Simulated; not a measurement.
Single-point calculation of Al₄Cu₃

The run: single-point calculation of Al₄Cu₃ (slab, 7 atoms in the cell). Method and program: DFT r2SCAN, scalar-relativistic, plane waves, PAW, no spin polarisation.

The structure derives from a Materials Project entry. It belongs to a series of runs on one base structure; here: repeats removed: 1. Figures and captions count atoms from 1; the log counts them from 0 in places.

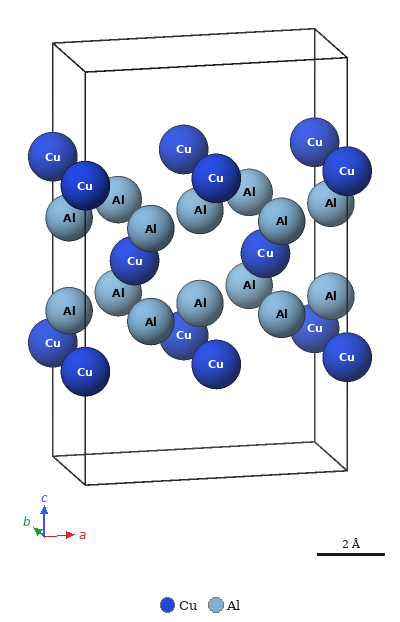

Fig. 1: The structure (spheres-only view of the 2 × 1 repeat of the cell, with the vacuum cut short, seen slightly off an axis). An atom can appear more than once, as a periodic image.

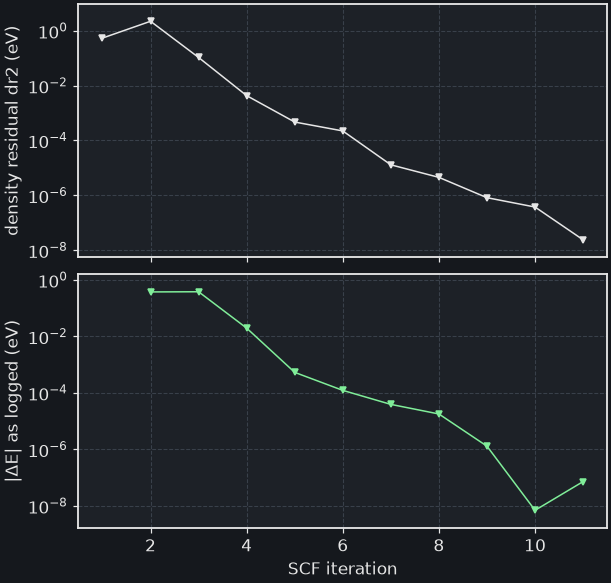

Fig. 2: Convergence of the self-consistent field: density residual dr2 and size of the energy change against the SCF iteration. The residual comes down, with one marked jump up, by a factor of about 4, at step 2.

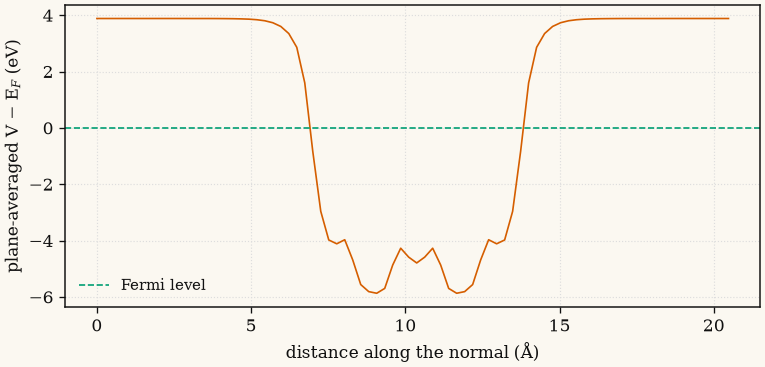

Fig. 3: Plane average of the electrostatic potential energy of an electron across the cell, from the Fermi level. The vacuum level lies 3.88 eV above the Fermi level.

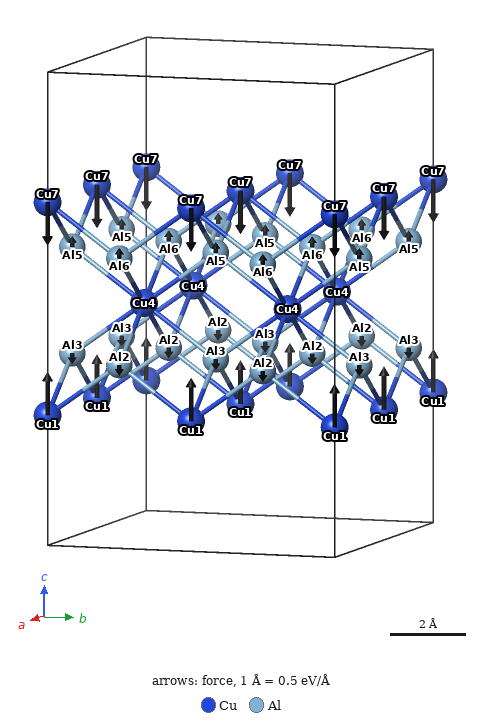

Fig. 4: Forces on the atoms as black arrows (ball-and-stick view of the 2 × 2 repeat of the cell, with the vacuum cut short, seen slightly off an axis; atoms are numbered from 1 in the order of the input). The largest act on Cu1, Cu7 (0.59 eV/Å). The geometry is not a stationary point of this energy.

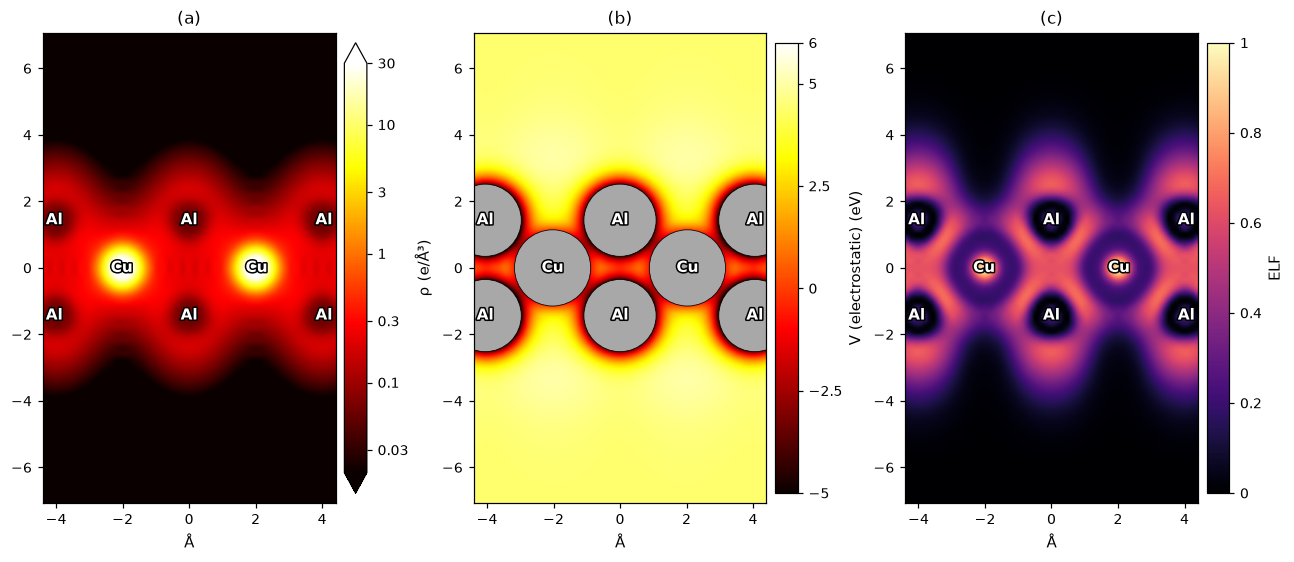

Fig. 5: (a) valence pseudo-density; (b) electrostatic potential (local pseudopotential plus Hartree) felt by an electron; (c) ELF on the (010) plane of the calculation cell, a cut from vacuum to vacuum. Grey discs, where drawn, cover atomic cores. Al–Cu (2.48 Å): ρ at the midpoint is about 0.32 e/Å³; the ELF peaks at about 0.70 between the atoms. The density dies away to nearly zero in the vacuum. The strong features right at Cu lie inside the PAW spheres (semicore, d or f shells) and say nothing about bonding. Core electrons are frozen (PAW), so the fields are smoothed inside the atomic spheres.

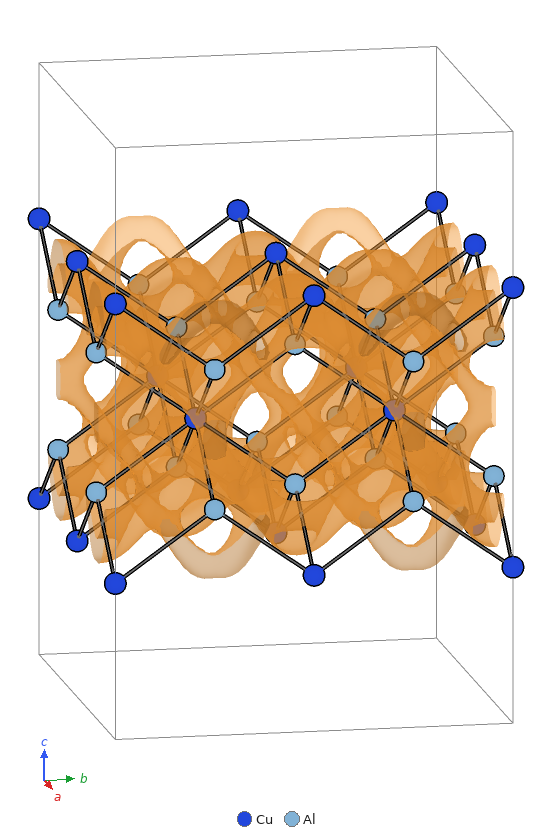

Fig. 6: Isosurface of the electron localisation function at 0.6 (orange), seen slightly off an axis. Only the valence region is drawn (cores and ρ < 0.01 e/Å³ removed). Sticks mark near contacts. The ELF exceeds this value in sheets that run through the cell in two directions, counted in one cell of 7 atoms.  Values along the shortest contacts: Al–Cu (2.48 Å): the ELF peaks at about 0.70 between the atoms.

The input and output of the run follow.

**Input**
```yaml
crystal:
  lattice:
    - [4.0547150342, 0.0, 0.0]
    - [0.0, 4.0547150342, 0.0]
    - [0.0, 0.0, 20.7339750297]
  atoms:
    - { symbol: Cu, position: [0.0, 0.0, 0.361725139] }
    - { symbol: Al, position: [0.0, 0.5, 0.4308625695] }
    - { symbol: Al, position: [0.5, 0.0, 0.4308625695] }
    - { symbol: Cu, position: [0.5, 0.5, 0.5] }
    - { symbol: Al, position: [0.5, 0.0, 0.5691374305] }
    - { symbol: Al, position: [0.0, 0.5, 0.5691374305] }
    - { symbol: Cu, position: [0.0, 0.0, 0.638274861] }
basis:
  ecutwfc: 500
kpoints:
  mp_grid: { grid: [9, 9, 1] }
hamiltonian:
  xc: r2scan
scf:
  occupations: { method: gaussian, width: 0.1 }
output:
  forces: true
  stress: true
  eigenvalues: true
  write_density: true
  write_potential: true
  elf: true
  volumetric_format: npy
efield:
  axis: 3
  dipole_correction: true
  ramp_width: 0.04
```

Run as:
```bash
dft run input.yaml --threads 2 --pin off --max-ram 5120MiB --backend cpu --events-out ev --progress --plain --runs-dir out
```

**Log**
```
Engine: dft, x86_64-unknown-linux-gnu
Pseudopotentials: kind: paw
Pseudopotential: Cu, paw, valence charge 19, recommended cutoff 500 eV (meta_gga), Cu.paw
Pseudopotential: Al, paw, valence charge 3, recommended cutoff 500 eV (meta_gga), Al.paw
Functional definition: r2SCAN
  parameter k0 = 0.174
  parameter k1 = 0.065
  parameter a1 = 4.9479
  exchange = r2scan_x(k0 = k0, k1 = k1, a1 = a1)
  correlation = r2scan_c
Crystal: 7 atoms, lattice volume = 340.881 Å³
Basis set: ecut = 500 eV, 8755 PW (Γ), exchange–correlation on 120×120×640 points (64 copies of the dense FFT grid, shifted against one another)
Bands: 42, of which v1, the nominal top of the filled ones, is band 35 counted from 1 (34 counted from 0)
Symmetry: 8 space group operations
k-points: 15 of 81
Non-local potential: Cu, projectors of the file, l = 0: 3, l = 1: 2, l = 2: 3, l = 3: 1
Non-local potential: Al, projectors of the file, l = 0: 2, l = 1: 2, l = 2: 1
PAW form: soft (Blöchl's): semilocal exchange-correlation on the pseudo side does not see the compensation charge
PAW frozen core: Cu, regenerated for the run's functional (the file was generated under x = pbe(κ = 0.804, μ = 0.2195149727645171), c = pbe(β = 0.06672455060314922))
PAW frozen core: Al, regenerated for the run's functional (the file was generated under x = pbe(κ = 0.804, μ = 0.2195149727645171), c = pbe(β = 0.06672455060314922))
PAW one-centre angular grid: Cu, 590 points (default); XC on 160 Gauss nodes
PAW one-centre angular grid: Al, 302 points (default); XC on 160 Gauss nodes
Initial density: superposition of atomic densities (neutral atoms: chi_scale 0, normalization atom), corrected by the library's trained network
Initial wavefunctions: pseudopotential atomic-orbital guess
Functional: x = r2scan, c = r2scan; τ floored in thin density (d = 2e-4 eV/Å³)
SCF iter   1: F=—  HF=-22052.929236 eV  |F-HF|=—  |Δ(HF+E_count)|=         —  Δρ=1.54e-2  dr2=5.39e-1  dr2_τ=2.23e-2  ethr=1.77e-3  p=0.000 e·Å  D=9.79e-15 V/Å  ΔV_dip=-0.00 eV  dr2_dipole=9.17e-8  V_vac-E_F(+/−)=4.23/4.23 eV  ⟨swp⟩=10.1  Hψ=2980  notcnv=0
efield: sawtooth ramp at fractional position 0.9800 (placed from the atoms, in the widest stretch of the axis that holds none; the zero of the levels goes with the place), width 0.0400; the density the first Hamiltonian is built on has a dipole p = 0.000 e·Å; the dipole correction subtracts the counter field D = 9.79e-15 V/Å, which shifts the + side's vacuum level by -0.00 eV against the − side's; the planar-averaged density in the ramp window peaks in size at 1.7e-5 e/Å³
preconditioner: auto → LDOS  [metal: Δε(μ)=0.025 eV  Ē_g=6.616 eV  σ=0.100 eV  W_gap=0.14  n_scr=48 (ndim 8)  ℏωp=13.5 eV  f_vac=0.592  D(μ)=4.81/eV (n_scr^D=22)  β→1.0]
SCF iter   2: F=—  HF=-22053.302527 eV  |F-HF|=—  |Δ(HF+E_count)|=   3.73e-1  Δρ=3.36e-2  dr2=2.21e0  dr2_τ=1.08e-2  ethr=7.82e-4  p=0.000 e·Å  D=3.92e-6 V/Å  ΔV_dip=-0.00 eV  dr2_dipole=2.08e-7  V_vac-E_F(+/−)=3.82/3.82 eV  ⟨swp⟩=3.0  Hψ=1408  notcnv=0  defer=32  recentre
SCF iter   3: F=—  HF=-22052.924288 eV  |F-HF|=—  |Δ(HF+E_count)|=   3.78e-1  Δρ=6.41e-3  dr2=1.06e-1  dr2_τ=6.09e-4  ethr=7.82e-4  p=0.000 e·Å  D=1.07e-6 V/Å  ΔV_dip=-0.00 eV  dr2_dipole=2.14e-8  V_vac-E_F(+/−)=4.06/4.06 eV  ⟨swp⟩=2.4  Hψ=1359  notcnv=0  defer=33
SCF iter   4: F=—  HF=-22052.904831 eV  |F-HF|=—  |Δ(HF+E_count)|=   1.95e-2  Δρ=9.89e-4  dr2=4.30e-3  dr2_τ=2.86e-5  ethr=1.53e-4  p=-0.000 e·Å  D=-6.20e-7 V/Å  ΔV_dip=0.00 eV  dr2_dipole=8.32e-9  V_vac-E_F(+/−)=3.94/3.94 eV  ⟨swp⟩=2.0  Hψ=1046  notcnv=0  defer=33
SCF iter   5: F=—  HF=-22052.905359 eV  |F-HF|=—  |Δ(HF+E_count)|=   5.29e-4  Δρ=4.24e-4  dr2=4.68e-4  dr2_τ=7.46e-6  ethr=6.23e-6  p=0.000 e·Å  D=1.79e-6 V/Å  ΔV_dip=-0.00 eV  dr2_dipole=1.81e-9  V_vac-E_F(+/−)=3.90/3.90 eV  ⟨swp⟩=2.0  Hψ=931  notcnv=0  defer=33
SCF iter   6: F=—  HF=-22052.905481 eV  |F-HF|=—  |Δ(HF+E_count)|=   1.22e-4  Δρ=3.22e-4  dr2=2.22e-4  dr2_τ=1.81e-6  ethr=6.78e-7  p=-0.000 e·Å  D=-2.08e-6 V/Å  ΔV_dip=0.00 eV  dr2_dipole=7.30e-9  V_vac-E_F(+/−)=3.89/3.89 eV  ⟨swp⟩=3.0  Hψ=1180  notcnv=0  defer=33
SCF iter   7: F=—  HF=-22052.905520 eV  |F-HF|=—  |Δ(HF+E_count)|=   3.89e-5  Δρ=4.45e-5  dr2=1.29e-5  dr2_τ=1.53e-7  ethr=3.22e-7  p=-0.000 e·Å  D=-3.33e-7 V/Å  ΔV_dip=0.00 eV  dr2_dipole=9.05e-13  V_vac-E_F(+/−)=3.89/3.89 eV  ⟨swp⟩=2.0  Hψ=894  notcnv=0  defer=33
SCF iter   8: F=—  HF=-22052.905503 eV  |F-HF|=—  |Δ(HF+E_count)|=   1.78e-5  Δρ=2.78e-5  dr2=4.50e-6  dr2_τ=2.62e-8  ethr=1.87e-8  p=-0.000 e·Å  D=-5.43e-7 V/Å  ΔV_dip=0.00 eV  dr2_dipole=3.05e-10  V_vac-E_F(+/−)=3.88/3.88 eV  ⟨swp⟩=2.0  Hψ=943  notcnv=0  defer=33
SCF iter   9: F=—  HF=-22052.905504 eV  |F-HF|=—  |Δ(HF+E_count)|=   1.29e-6  Δρ=1.57e-5  dr2=8.17e-7  dr2_τ=5.64e-9  ethr=6.52e-9  p=0.000 e·Å  D=1.51e-6 V/Å  ΔV_dip=-0.00 eV  dr2_dipole=4.08e-9  V_vac-E_F(+/−)=3.88/3.88 eV  ⟨swp⟩=2.0  Hψ=932  notcnv=0  defer=33
SCF iter  10: F=—  HF=-22052.905504 eV  |F-HF|=—  |Δ(HF+E_count)|=   6.93e-9  Δρ=1.17e-5  dr2=3.73e-7  dr2_τ=1.38e-9  ethr=1.18e-9  p=-0.000 e·Å  D=-2.48e-6 V/Å  ΔV_dip=0.00 eV  dr2_dipole=8.96e-9  V_vac-E_F(+/−)=3.88/3.88 eV  ⟨swp⟩=2.2  Hψ=910  notcnv=0  defer=33
SCF iter  11: F=-22052.905504 eV  HF=-22052.905504 eV  |F-HF|=5.36e-9  |Δ(HF+E_count)|=   7.20e-8  Δρ=1.92e-6  dr2=2.38e-8  dr2_τ=2.14e-10  ethr=1.45e-10  p=0.000 e·Å  D=1.92e-7 V/Å  ΔV_dip=-0.00 eV  dr2_dipole=5.97e-11  V_vac-E_F(+/−)=3.88/3.88 eV  ⟨swp⟩=17.3  Hψ=5111  notcnv=0
SCF 1 converged in 11 iterations: F = -22052.905504 eV  dr2 = 2.38e-8
  greatest PAW one-centre occupation: 1.000 electrons in one spin orbital (limit 2), on the Cu atom at site 6 (counted from 0), in its partial waves of l = 0
WARN: The output density's exchange-correlation potential varies sharply where the density is thin. Do not read a vacuum level from v_tot or v_xc, or from such a field of the output density. On a cell that repeats whose density bears no net charge and no dipole along the vacuum's axis use v_es (v_loc + v_h of the components); under efield.dipole_correction with no amplitude use v_es + v_field, which holds any external_charges[].barrier, or the levels of the report's work_function block, which leave it out; under a non-zero efield.amplitude the vacuum is tilted and has no level; on a cell that repeats and bears such a dipole with no correction it is tilted too, and efield.dipole_correction with no amplitude gives each side of its ramp a level where efield: is served; in a cell that repeats whose density bears a net charge (total_charge, or a fill off its count) it is curved and has none; of a slab under crystal.periodic whose density bears no net charge use v_es, which has a level on each side, short of where the two are joined; of another it falls or rises all the way out and has none; of a slab beside external_charges read slab_vacuum_level instead, which it has where they leave it neutral. The grid or the basis barely resolves most such structure, and the values can differ between equally converged runs; as a rule a tighter scf.convergence.dr2_threshold does not remove it. Where the density itself ripples (under the LDA too) a higher basis.ecutwfc lessens it. The files hold the spikes' plane waves up to the density's cutoff. Files: v_tot_of_output_density and the like, and their columns of v_z.tsv (output.write_potential); v_xc_of_output_density and the like, and their columns of v_comp_z.tsv (output.write_potential_components). Measured: with its Gaussian average of σ = 0.25 Å subtracted twice, the exchange-correlation potential is over 0.1 eV at 174 of the grid points where the equally averaged density (valence and model cores) is under 1e-3 e/Å³, and 0.253 eV at the most among them, at an averaged density of 6.6e-9 e/Å³. The input density's (outcome.potential() and, of a run that writes arrays, v_tot and v_xc) is over 0.1 eV, so measured, at 417 points of its own thin density, 0.275 eV at the most. See output.write_potential in the manual, Limitations
SCF converged after 11 iterations
Free energy (F): -22052.905504 eV
Harris-Foulkes:  -22052.905504 eV  (|F-HF|=5.36e-9)
Internal energy: -22052.878712 eV  (E = F + TS)
E sigma→0 (E₀):  -22052.892108 eV
Entropy (-TS):   -0.026792 eV (-3.827 meV/atom)
Fermi energy:    0.498356 eV
Dipole field:    D = 0.000008 V/Å  (p = 0.000015 e·Å, saw-weighted, corrected)
Work function:   Φ+ = 3.8842 eV   Φ− = 3.8844 eV
Levels:          The Fermi level and band energies are counted from a zero that moves with the ramp; work functions are not
--- Per-component energies (eV) ---
  E_band       = -2146.629778
  E_kinetic    = 988.079600
  E_local      = -53435.019118  (includes V_loc(G=0)·N_el)
  E_nonlocal   = 1221.549988
  E_hartree    = 25511.936216
  E_xc         = -393.408058
  E_vxc        = -493.621557  (∫ρ·V_xc dr)
  E_paw        = -6925.334934  (= ΣΔE_a)
  E_vpaw       = -1484.574876  (= ΣTr[D̂ρ^β])
  E_aug_tail   = 0.000442  (compensation charges beyond the density's cutoff)
  E_vtau       = 33.076355  (kinetic-family band-sum trace: ∫τ·v_τ [+ j·A + Jᵃ·Aᵃ] dr)
  E_efield     = 0.000000  (sawtooth field / dipole correction)
  E_vefield    = 0.000000  (∫n·V_field dr)
  E_ewald      = 10980.460909
  E_core_change = -1.143756  (= ΣΔE_core)
  E_smearing   = -0.026792  (= −TS)
  E_closure    = -0.000000  (closes the sum)
  Σ components = -22052.905504   (vs F -22052.905504, Δ=0.00e0)
--- Forces (eV/Å), atoms counted from 1 ---
  atom   1  Cu     0.00000000     0.00000000     0.58690874
  atom   2  Al     0.00000000     0.00000000    -0.14593221
  atom   3  Al     0.00000000     0.00000000    -0.14593221
  atom   4  Cu     0.00000000     0.00000000    -0.00000107
  atom   5  Al     0.00000000     0.00000000     0.14593735
  atom   6  Al     0.00000000     0.00000000     0.14593735
  atom   7  Cu     0.00000000     0.00000000    -0.58694578
  max |Σ_I F_I| component: 2.78e-5 eV/Å
--- Stress (GPa, compression-positive) ---
       -0.452523       0.000000      -0.000000
        0.000000      -0.452523       0.000000
       -0.000000       0.000000      -1.188618
  P = ⅓ Tr σ = -0.6979 GPa (-6.979 kbar)
--- Band table (eV; the first three rows and the last of 15) ---
  k-point 0: bands = ["-117.2238", "-116.1666", "-116.1666", "-73.0160", "-73.0160", "-73.0069", "-72.0251", "-72.0251", "-71.9845", "-71.9845", "-71.9845", "-71.9845", "-9.5904", "-7.5718", "-4.5956", "-4.5107", "-3.9985", "-3.9985", "-3.5303", "-3.3009", "-3.0446", "-3.0192", "-3.0128", "-3.0128", "-2.8304", "-2.8105", "-2.8105", "-2.5800", "-2.5005", "-2.4961", "-0.6994", "-0.5407", "-0.5407", "1.6914", "1.7454", "1.7454", "1.7630", "2.9646", "3.0177", "3.8288", "4.4721", "4.4962"]
  k-point 1: bands = ["-117.2238", "-116.1666", "-116.1666", "-73.0160", "-73.0160", "-73.0069", "-72.0251", "-72.0251", "-71.9845", "-71.9845", "-71.9845", "-71.9845", "-9.4748", "-7.4662", "-4.5735", "-4.4902", "-4.0452", "-3.9878", "-3.5642", "-3.3854", "-3.1232", "-3.0504", "-2.9806", "-2.9363", "-2.8157", "-2.8127", "-2.8065", "-2.5902", "-2.5108", "-2.5105", "-1.2000", "-0.6829", "-0.4332", "0.8042", "1.8217", "1.8349", "2.2605", "3.2943", "3.5551", "3.5999", "4.3516", "4.5822"]
  k-point 2: bands = ["-117.2238", "-116.1666", "-116.1666", "-73.0160", "-73.0160", "-73.0069", "-72.0251", "-72.0251", "-71.9845", "-71.9845", "-71.9845", "-71.9845", "-9.1309", "-7.1555", "-4.8875", "-4.2511", "-4.1961", "-3.9601", "-3.7245", "-3.6356", "-3.1211", "-3.0939", "-2.9122", "-2.8738", "-2.8186", "-2.8078", "-2.7350", "-2.6187", "-2.5475", "-2.5362", "-1.8844", "-1.0528", "-0.1188", "0.1856", "1.7524", "2.0971", "2.1680", "2.8957", "3.4537", "4.3393", "4.7372", "4.8923"]
  k-point 14: bands = ["-117.2238", "-116.1666", "-116.1666", "-73.0161", "-73.0161", "-73.0069", "-72.0251", "-72.0251", "-71.9846", "-71.9846", "-71.9845", "-71.9845", "-6.0788", "-5.3450", "-5.0090", "-4.9051", "-4.7090", "-4.4711", "-3.6293", "-3.5499", "-3.4073", "-3.3996", "-3.0481", "-2.9742", "-2.9670", "-2.5909", "-2.5464", "-2.5459", "-2.5002", "-2.4649", "-2.4183", "-2.3034", "-1.6645", "-1.1578", "-0.7260", "-0.1087", "0.1741", "1.9843", "2.9758", "3.8806", "4.6568", "4.6752"]
```

**Summary**

| quantity | value |
| --- | --- |
| outcome | converged |
| electrons treated | 69 |
| free energy | −22052.9055 eV |
| work function, top face | 3.88 eV |
| work function, bottom face | 3.88 eV |
| Fermi energy | 0.498 eV |
| gap on the k-point mesh | none (metallic) |
| work function (upper face) | 3.88 eV |
| largest force (length of the vector) | 0.587 eV/Å |
| hardware | 2 threads of Intel Xeon (Sapphire Rapids), 64 GiB of memory available, shared host |
| wall time | 23 s (CPU time 42 s) |
| peak memory | 1.1 GiB |

**Notes**

The program warns: the exchange-correlation potential is rough where the density is thin.
